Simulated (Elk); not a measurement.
# PbF₂: the dielectric function

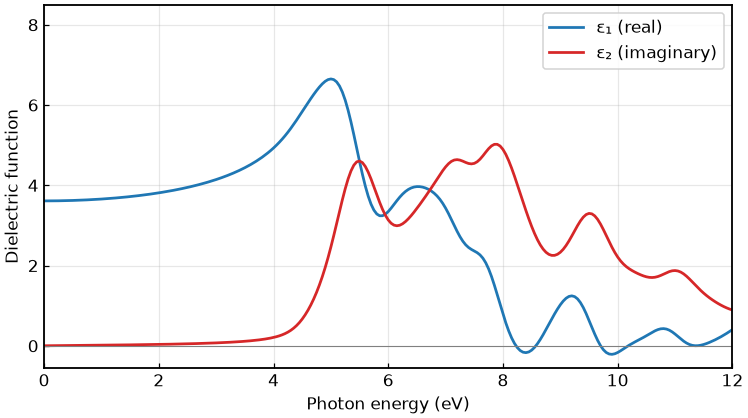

Fluorocronite (PbF₂), cubic, space group Fm3̄m (No. 225), a = 5.927 Å. Elk computed the response with PBE, for independent particles, on a mesh of 12 × 12 × 12 k-points, with Lorentzian lines of 0.30 eV full width, widened afterwards by a Gaussian of 0.46 eV to dampen the ripples of the k-mesh.

The curve of ε₁ starts from ε∞ = 3.61, which gives a refractive index of 1.90 for light well below the gap. ε₂ is largest at 7.9 eV, where it reaches 5.02, with further clear peaks at 5.5 and 9.5 eV. The smallest vertical gap on the mesh is 4.57 eV.

Weak waves in the curves can still stem from the k-mesh. No excitons are included, and in a crystal with so wide a gap they dominate the measured onset. Local fields are left out too. Since PBE tends to underestimate gaps, a measured spectrum probably starts at higher energy, and what the run absorbs below the true gap is an error of the functional. Spin–orbit coupling, sizeable for Pb, isn't included.

Measured cost of this study's runs, whether or not they are used above (Elk, PBE, LAPW, PbF2, 3 atoms, k-mesh 12×12×12), all on 4 threads of Intel Xeon Platinum 8375C at 2.90GHz (Ice Lake), shared host:

| run | wall time |
| --- | --- |
| SCF | 16 s |
| independent-particle spectrum | 4.4 s |

Each time is that of one step. Some steps read the files of earlier runs, which need not all be listed here.
